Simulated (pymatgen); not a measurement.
# Powder pattern of Mg

Magnesium (Mg), hexagonal, space group P6₃/mmc (No. 194), with a = 3.209 Å and c = 5.210 Å. This is a computed pattern, not a measured one: kinematic X-ray intensities for Mo Kα₁ radiation (0.7093 Å) from 2° to 25°, with a B factor of 0.9 Å² and neutral spherical atoms. Lines under 1 % of the strongest are left out.

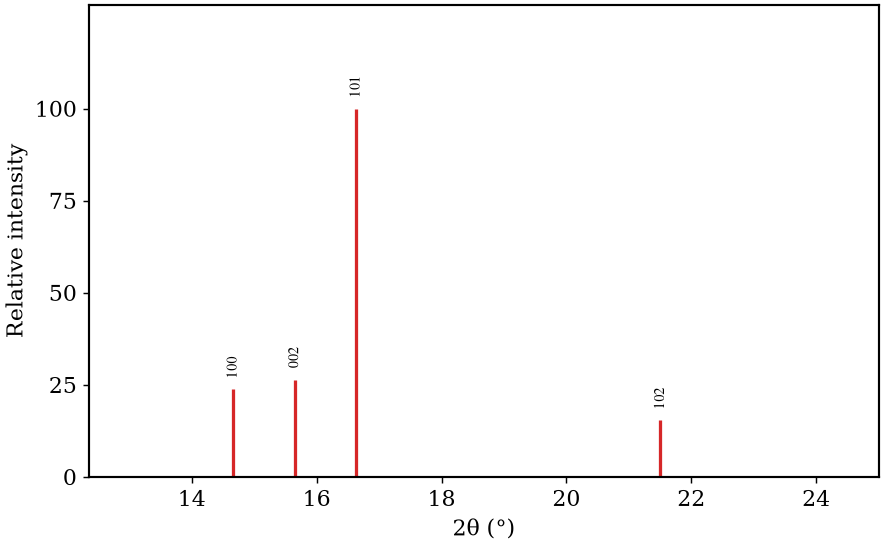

(101) dominates at 2θ = 16.63° (d = 2.452 Å). The next strongest, (002) at 15.65°, reaches 26 % of it. The first line, (100) at 14.66°, comes from the widest-spaced planes that reflect noticeably, 2.779 Å apart. Three lines reach a fifth of the strongest: (100), (002) and (101).

```
2θ (°)  d (Å)  hkl  planes  relative intensity
 14.66  2.779  100       6                  24
 15.65  2.605  002       2                  26
 16.63  2.452  101      12                 100
 21.51  1.901  102      12                  15
```

The run (pymatgen, X-ray powder pattern, Mg) took 2.3 s on 1 thread of Arm Neoverse N1, shared host.
